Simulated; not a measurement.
# Charge state −1 of Al_Ga in Al3GaN4 (Pm), part 2 of 2

One charge state (−1) of a antisite in Al3GaN4 (Pm), run in a cell of 96 host atoms with 1 Ga taken out and 1 Al put in.

Plane-wave PAW DFT, PBEsol; relaxation and single points of a defect supercell at fixed charge in a uniform background.

So far: Starting point; Geometry, PBEsol.

In doubt: warnings of the run leave room for a lower electronic state (step 2), so energies may not be the lowest and differences between runs may mislead.

## 2. Geometry, PBEsol (continued)

Level of this step: plane-wave PAW DFT, PBEsol; relaxation of all atoms of a defect supercell at fixed charge in a uniform background.

Relaxation path:

```tsv
step	energy less that of the first step (eV)	largest force component (eV/Å)
1	0.0000	1.8668
2	-1.7832	1.1107
3	-2.5800	0.0320
4	-2.5801	0.0321
5	-2.5809	0.0053
```

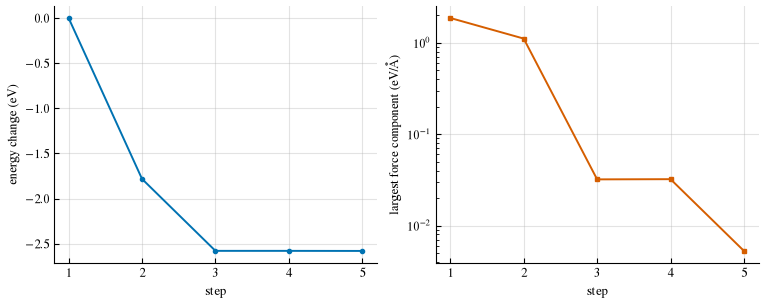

Energy and largest force along the relaxation.

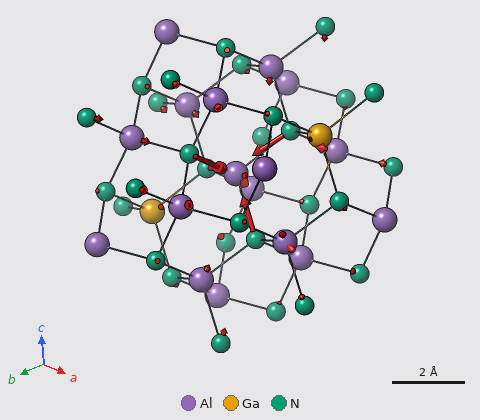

Displacements in the relaxation from the typed sites near the centre, exaggerated, the mean shift taken out; the longest in the cell stands for 0.06 Å.

The atoms that moved most (Å, from the sites as typed, ahead of the random displacement, the mean shift of all atoms taken out):

```tsv
atom	dx	dy	dz	length
N85	0.055	0.001	-0.001	0.055
N87	-0.018	-0.039	-0.020	0.047
N88	-0.016	-0.001	0.043	0.046
N71	-0.019	0.036	-0.020	0.045
Al18	-0.015	0.005	0.000	0.016
Al34	-0.014	-0.003	0.000	0.015
Al83	0.013	0.001	0.006	0.014
Al66	0.011	0.007	-0.002	0.013
```

The largest force component ends at 0.0053 eV/Å, within the tolerance of 0.02 eV/Å. The energy fell by 2.58 eV, counted from the randomly displaced start.

Neighbours of Al84 at the end:

```tsv
atom	distance (Å)
N87	1.884
N71	1.885
N88	1.897
N85	1.911
N37	3.072
Al18	3.089
Al83	3.091
Al34	3.092
Al66	3.093
Al82	3.094
Al35	3.096
Al81	3.115
Al65	3.116
Al73	3.123
Al89	3.124
Ga52	3.124
```

## 3. Single point on the relaxed structure

The relaxed structure is kept and the sampling changed to a 2×2×2 shifted mesh. This run also reports how far each state near the gap is spread, and the spin density at the nuclei.

The sampling is now a 2×2×2 shifted mesh.

qm1_M1.point/input.yaml

```yaml
crystal:
  checkpoint: "../qm1_M1.relax.run"
  host: checkpoint
total_charge: -1
basis:
  ecutwfc: 420
  xc_grid: 2
hamiltonian:
  xc: pbesol
kpoints:
  mp_grid: { grid: [2, 2, 2], shift: [0.5, 0.5, 0.5] }
magnetization:
  spin_polarized: true
  initial_magnetization: 1
  spin_locking: { lock_magnetization: hard }
scf:
  occupations: { method: fermi_dirac, width: 0.01 }
  max_iter: 100
output:
  forces: true
  eigenvalues: true
  charged_corrections:
    epsilon: [4.99, 4.79, 4.8]
    static_epsilon: [9.98, 8.63, 8.67]
    defect_position: [0.74971, 0.666667, 0.333101]
  eigenstates: { localisation: true }
  populations: true
  efg: {}
  band_densities: [{ bands: [v1, v1] }, { bands: [c1, c1] }]
  write_density: true
  write_potential: true
  volumetric_format: npy
  elf: true
checkpoint:
  read: "../qm1_M1.relax.run"
  write: "../qm1_M1.point.run"
  compress: false
  write_wavefunctions: false
  write_every: 100000
```

On the command line:

```sh
$ dft run input.yaml --threads 4 --pin off --max-ram 7536MiB --backend cpu --events-out ev --progress --plain --runs-dir out
```

Numbers of over 12 decimals in the logs are rounded to 6 here.

What it wrote:

```text
[...]
crystal.checkpoint: the structure is that of <dir>, a `relax` run, at its step 5: its result, under pbesol at a charge of -1 e; 96 atoms read, 0 with a starting moment; crystal.structure_sha256 for this input is
[...]
Crystal: 96 atoms, lattice volume = 1026.364 Å³
Basis set: ecut = 420 eV, 20007 PW (Γ), exchange–correlation on 144×128×150 points (8 copies of the dense FFT grid, shifted against one another)
Bands: 344, of which v1, the nominal top of the filled ones, is band 248 counted from 1 (247 counted from 0)
Symmetry: 1 space group operations
[...]
k-points: 4 of 8 (time reversal used)
[...]
Starting moments: Σ|m| = 1 μB on 96 of 96 sites; this step starts from the density that it was given
[...]
iter 1 solved again at ethr=1.38e-7 eV; its pass at ethr=3.10e-3 eV (dr2=6.82e-4 eV) is discarded
[...]
SCF iter   7: F=-78859.533505 eV  HF=-78859.533505 eV  |F-HF|=1.89e-10  |Δ(HF+E_count)|=   4.16e-9  Δρ=2.84e-7 (↑2.05e-7 ↓2.84e-7)  dr2=1.80e-9  dr2_m=2.50e-10  M=1.000 μB ∫|m|=1.037 μB  ethr=3.07e-12  ⟨swp⟩=6.0  Hψ=10847  notcnv=0
SCF 1 converged in 7 iterations: F = -78859.533505 eV  dr2 = 1.80e-9
[...]
SCF converged after 7 iterations
Stability checked in part: among states of this total moment the steps that led to this state did not find it unstable. No probe was made; neither looks for a lower state of another moment (fixed_total_moment; see scf.lower_state_search)
Magnetization: 1.0000 μB (248.0000 up, 247.0000 down)
Absolute magnetization: 1.0186 μB (∫|ρ↑−ρ↓|, with the PAW one-centre terms)
[...]
Per-site moments (μB) at R_I (Å): [(0.000807618, 0.775158), (0.000737469, 0.781369), (0.000673383, 0.782208), [... 93 left out ...]
Free energy (F): -78859.533505 eV
[...]
Internal energy: -78859.533505 eV  (E = F + TS)
E sigma→0 (E₀):  -78859.533505 eV
Fermi energy:    11.876268 (↑ 12.071547, ↓ 9.684055) eV
[...]
--- Forces (eV/Å), atoms counted from 1 ---
  atom   1  Al     0.00053478     0.00002152    -0.00233998
  atom   2  Al     0.00462404     0.00240540    -0.00846135
  [... 15 atoms left out ...]
  atom  18  Al     0.00426068    -0.00676165    -0.00568832
  [... 18 atoms left out ...]
  atom  37  N      0.00429912    -0.00809791     0.00160296
  [... 28 atoms left out ...]
  atom  66  Al    -0.00087414     0.00177602    -0.00185790
  [... 4 atoms left out ...]
  atom  71  N      0.00056888     0.01758969    -0.00133865
  [... 10 atoms left out ...]
  atom  82  Al    -0.00255096    -0.00912888    -0.00424868
  atom  83  Al     0.00081395    -0.00213123     0.00238234
  atom  84  Al    -0.00063359    -0.01171729    -0.00563450
  atom  85  N      0.00593057    -0.00000351     0.00340386
  [... 1 atom left out ...]
  atom  87  N     -0.00415922     0.01549958    -0.00235202
  atom  88  N      0.00307254     0.01476712     0.00524456
  [... 8 atoms left out ...]
  max |Σ_I F_I| component: 1.82e-4 eV/Å
--- PAW observables at the nuclei: V_zz in 10²¹ V/m², potentials from the cell's mean, atoms counted from 1 ---
  [... 34 lines on atoms farther from the defect left out ...]
  atom  18  Al V_zz =    +0.368091   η = 0.5643   by run symmetry: allowed
            electrostatic potential = -1231.763837 V   contact ρ = 10040.211008 e/Å³   contact ρ_s (e/Å³): all electrons +0.069515, valence +0.069664
  [... 36 lines on atoms farther from the defect left out ...]
  atom  37  N  V_zz =    +1.799854   η = 0.0156   by run symmetry: allowed
[...]
atom  66  Al V_zz =    +0.295973   η = 0.6302   by run symmetry: allowed
[...]
atom  71  N  V_zz =    +1.894313   η = 0.1251   by run symmetry: allowed
[...]
atom  82  Al V_zz =    +0.289751   η = 0.6257   by run symmetry: allowed
[...]
atom  83  Al V_zz =    +0.333478   η = 0.0860   by run symmetry: allowed
[...]
atom  84  Al V_zz =    +0.529441   η = 0.2564   by run symmetry: allowed
[...]
atom  85  N  V_zz =    -0.112337   η = 0.0497   by run symmetry: allowed
[...]
atom  87  N  V_zz =    +1.899616   η = 0.1279   by run symmetry: allowed
[...]
atom  88  N  V_zz =    -0.210177   η = 0.2420   by run symmetry: allowed
[...]
F Makov-Payne    = n/a  (the rows are of the electrons' constant alone; dft place-levels tells what screens the charge)
[...]
--- Band table (eV; the first three rows and the last of 8) ---
[...]
[... further k-points left out ...]
--- Löwdin populations: 96 sites ---
  site symbol       q [e]    m [muB]
     0     Al      1.9254     0.0069
     1     Al      1.9251     0.0074
  [... 15 atoms left out ...]
    17     Al      1.9288     0.0076
  [... 18 atoms left out ...]
    36      N      5.9430     0.0109
  [... 28 atoms left out ...]
    65     Al      1.9300     0.0079
  [... 4 atoms left out ...]
    70      N      5.9474     0.0128
  [... 10 atoms left out ...]
    81     Al      1.9301     0.0078
    82     Al      1.9379     0.0064
    83     Al      1.9338     0.0080
    84      N      6.0066     0.0056
  [... 1 atom left out ...]
    86      N      5.9476     0.0129
    87      N      6.0111     0.0078
  [... 8 atoms left out ...]
  spilling = 0.005705 (of n_electrons = 495.000000)
--- Band densities, each state counted as filled ---
  window                                       electrons  max residual (eV)  cut levels
  bands: [v1, v1]                    1.000000 + 1.000000             1.4e-4           0
  bands: [c1, c1]                    1.000000 + 1.000000             1.3e-4           0
```

The job ended after 8.2 min (4 threads of Arm Neoverse V1, shared host; peak memory 6.5 GiB; 32 min of CPU time).

Under PBEsol at a 2×2×2 shifted mesh the largest force component on this structure is 0.02 eV/Å.

From eigenstates.tsv, first k-point; energies on the run's zero. The participation number counts the atoms that a state is spread over, of 96; bands count from 0.

```tsv
spin	band	energy (eV)	occupation	participation	largest share on	share
down	241	7.211	1.00	47.0	N15	0.05
down	242	7.220	1.00	61.0	N23	0.03
down	243	7.261	1.00	41.1	N79	0.06
down	244	7.287	1.00	59.0	N7	0.03
down	245	7.450	1.00	59.7	N15	0.03
down	246	7.466	1.00	51.5	N31	0.04
down	247	11.889	0.00	85.2	N47	0.02
down	248	12.320	0.00	87.1	Al58	0.02
down	249	12.610	0.00	88.7	Ga60	0.02
down	250	12.752	0.00	93.8	Al81	0.01
down	251	12.873	0.00	87.0	Ga20	0.02
up	242	7.205	1.00	61.6	N23	0.03
up	243	7.245	1.00	41.4	N79	0.06
up	244	7.272	1.00	59.2	N7	0.03
up	245	7.434	1.00	59.8	N15	0.03
up	246	7.450	1.00	52.0	N31	0.04
up	247	11.848	1.00	85.0	N47	0.02
up	248	12.279	0.00	87.0	Al58	0.02
up	249	12.571	0.00	88.5	Ga60	0.02
up	250	12.719	0.00	93.9	Al81	0.01
up	251	12.824	0.00	87.6	Ga20	0.02
up	252	12.860	0.00	81.8	Ga52	0.02
```

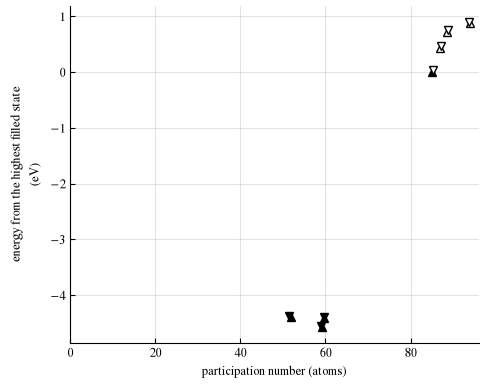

States next to the filling edge at the first k-point: energy against spread. Filled marks are occupied, open marks empty; triangles up and down are the spins.

Under PBEsol at the first k-point of a 2×2×2 shifted mesh, the highest filled state is spin up, spread over 85 of 96 atoms, and the lowest empty one, 0.04 eV above it, is spin down, spread over 85 of 96 atoms.

Löwdin populations of the atoms near the centre, and their excess over far atoms of the same element, which can also hold differences between inequivalent host sites (the log counts sites from 0):

```tsv
atom	distance from the centre (Å)	electrons	excess
Al84	0.01	1.934	0.007
N71	1.89	5.947	0.009
N87	1.89	5.948	0.009
N88	1.90	6.011	0.073
N85	1.90	6.007	0.068
N37	3.08	5.943	0.004
Al83	3.08	1.938	0.011
Al66	3.09	1.930	0.003
```

The atoms' spheres hold 0.49 of the 1 μB, none over 0.02 μB.

Contact couplings A = (2/3) μ0 ge μB gN μN ρs / (2S h), for each element's most abundant magnetic isotope:

```tsv
atom	isotope	distance from the centre (Å)	contact spin density (e/Å³)	A (MHz)
Ga92	69Ga	5.42	1.15	182.7
Ga28	69Ga	8.03	1.11	176.6
Ga12	69Ga	8.03	1.11	176.3
Ga36	69Ga	5.04	1.09	174.2
Ga52	69Ga	3.12	1.08	172.0
Ga68	69Ga	3.12	1.08	171.9
Ga4	69Ga	5.93	1.07	170.2
Ga20	69Ga	5.93	1.07	169.9
Ga44	69Ga	7.40	1.04	165.7
Ga60	69Ga	6.25	0.978	156.0
```

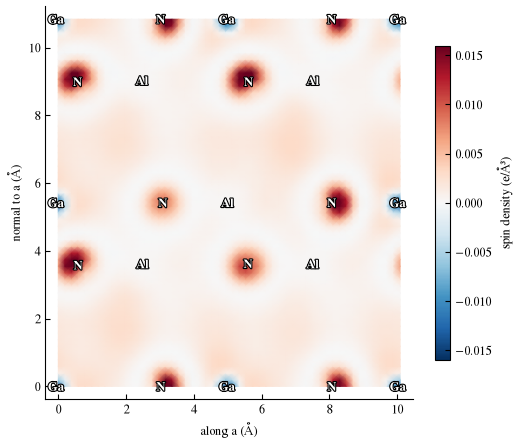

Spin density in the ac plane at fractional y = 0.667, through the centre, with atoms of Al and Ga and N within 0.45 Å of it.

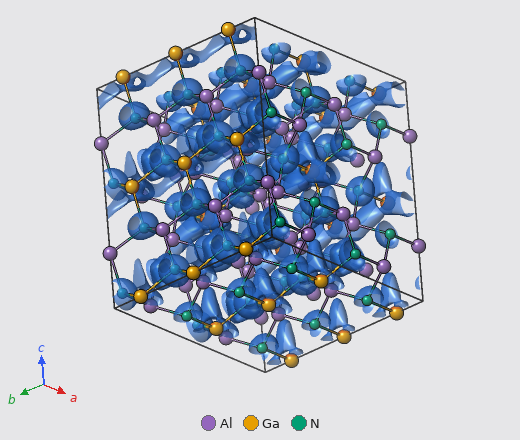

Surfaces of spin density = ±0.0019 e/Å³, which hold about 50 % of the integral of its size. The two colours are the two signs.

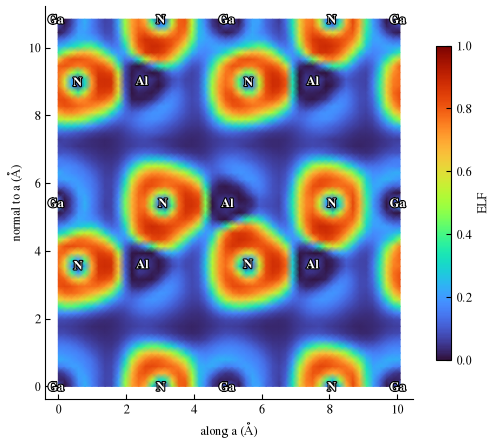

ELF in the ac plane at fractional y = 0.667, through the centre, with atoms of Al and Ga and N within 0.45 Å of it. It is the smooth field of the valence electrons, not physical close to the nuclei.

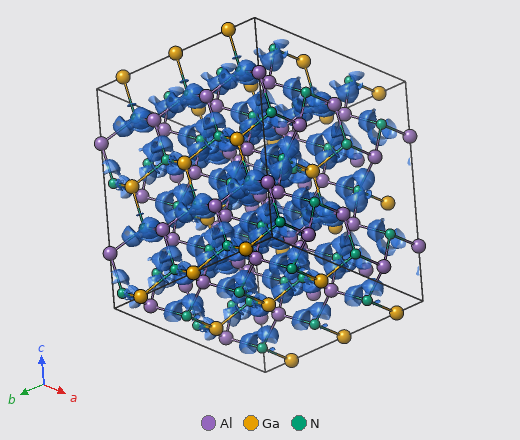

Surface of ELF = 0.82.

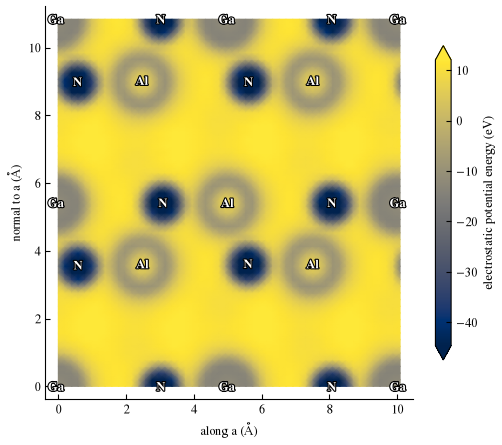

Electrostatic potential energy in the ac plane at fractional y = 0.667, through the centre, with atoms of Al and Ga and N within 0.45 Å of it. With pseudopotentials it is smooth inside the atoms' cores, unlike the true potential.

From the caveats of place-levels on the PBEsol run of this state at a 2×2×2 shifted mesh, each cut to its opening words:

- charge −1 (1 μB): it parts from the run at its places by a charge that spreads by about 4.1 Å along one vector (1.6 Å or more is wide), by its potential at epsilon [4.99, 4.79, [...]
- charge −1 (1 μB): a band-filling correction moves a carrier to the host's band edge, which changes its energy by -0.906 eV

## 4. Summary of results

* charge: −1
* total moment: 1.00 μB, locked in the input
* energy gained in the first finished relaxation of this state as set up: 2.58 eV, from the randomly displaced start
* largest displacement from the ideal sites: 0.06 Å
* neighbours of Al84: N 1.88, N 1.89, N 1.90, N 1.91, N 3.07, Al 3.09, Al 3.09, Al 3.09, Al 3.09, Al 3.09, Al 3.10, Al 3.12, Al 3.12, Al 3.12 Å
* move of Al84 off its site: 0.01 Å
* highest filled state at the first k-point: spin up, spread over 85 of 96 atoms
* lowest empty state at the first k-point: 0.04 eV above it, spin down, spread over 85 of 96 atoms

At charge −1 the cell relaxes by 2.58 eV from its start (a figure that depends in part on that start) in its first finished relaxation; after the last one (PBEsol) atoms stand up to 0.06 Å from the ideal sites; at the first k-point the highest filled state is spread over 85 of 96 atoms and the lowest empty one lies 0.04 eV above it. place-levels (PBEsol) holds charge −1 at 1 μB, and puts (0/−1) at 3.50 eV (with band filling) above the valence top, with a gap of 3.48 eV. The energy fell by 2.581 eV from the randomly displaced start; against the sites as typed, N85 ends farthest off, by 0.06 Å, once the mean shift is taken out. Against a neutral run at the same places, place-levels reads the difference in charge as wide (4.09 Å where it is widest against the cell, wide from 1.63 Å); the carrier so read can be that of either run. Under PBEsol at a 2×2×2 shifted mesh, the place-levels run that reads this state adds a band-filling term of -0.91 eV, which it does where it finds carriers beyond a band edge of the host. Under PBEsol the spin or a carrier reads as spread out; as far as it is, those hyperfine couplings shrink as the cell grows and aren't those of a centre alone. Limits: PBEsol makes the gap too small and tends to spread out bound carriers.

[Logs are printed without paths, hosts, clocks, repeated set-up lines and the standing remarks that a program may print on its own settings, such as how far it seeks lower states.]

[Hosts, paths, dates, database ids (printed as entryN), source tags and the programs' standing remarks are cut or masked in the printed files.]

[A defect's name tells the site on which it was built; relaxed atoms can leave that site.]

[For some hosts the program warned that the k-mesh of the response run may be too coarse for force constants and the static dielectric constant; such warnings are not shown here.]
